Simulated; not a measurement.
# Phonon dispersion of SrO

SrO, cubic, space group Fm3̄m (No. 225), with a = 5.065 Å. Frequencies computed with LDA from displaced atoms in supercells that cover a 6 × 6 × 6 mesh of wavevectors (a plane-wave cutoff of 420 eV and 6 × 6 × 6 k-points for the unit cell), at the computed lattice constants.

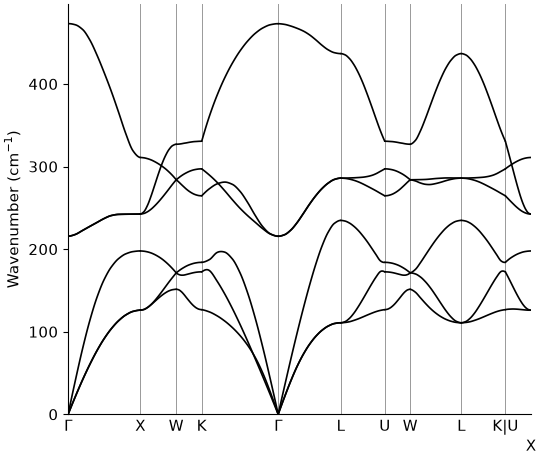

With two atoms in the primitive cell there are six branches, three of them acoustic. On the lines shown the spectrum ends at 473 cm⁻¹, at Γ. Along Γ–X, for example, the two lowest branches coincide: they are the transverse acoustic pair, which reaches 126 cm⁻¹ at X. The slopes of the acoustic branches next to Γ give speeds of sound towards X of 3.2 km/s for the two transverse waves and 6.2 km/s for the longitudinal one. The LO–TO splitting is included. It puts the highest mode at Γ, approached from X, at 473 cm⁻¹; without it all modes there would lie at 216 cm⁻¹ or below.

| point | frequencies (cm⁻¹) |
| --- | --- |
| Γ | 0.0 (3×), 216 (2×), 473 |
| X | 126 (2×), 198, 242 (2×), 311 |
| W | 151, 171 (2×), 284 (2×), 327 |
| K | 127, 172, 184, 265, 297, 331 |
| L | 111 (2×), 235, 286 (2×), 437 |
| U | 127, 172, 184, 265, 297, 331 |

Run time: 66 s on 1 × NVIDIA GB200 (shared by up to 2 runs) with 18 threads of Arm Neoverse V2, shared host (finite-displacement phonons and thermal conductivity, LDA, SrO, 2 atoms in the unit cell, k-mesh 6×6×6, cutoff 420 eV, q-mesh 6×6×6, third-order supercell 3×3×3, dense mesh 21×21×21).
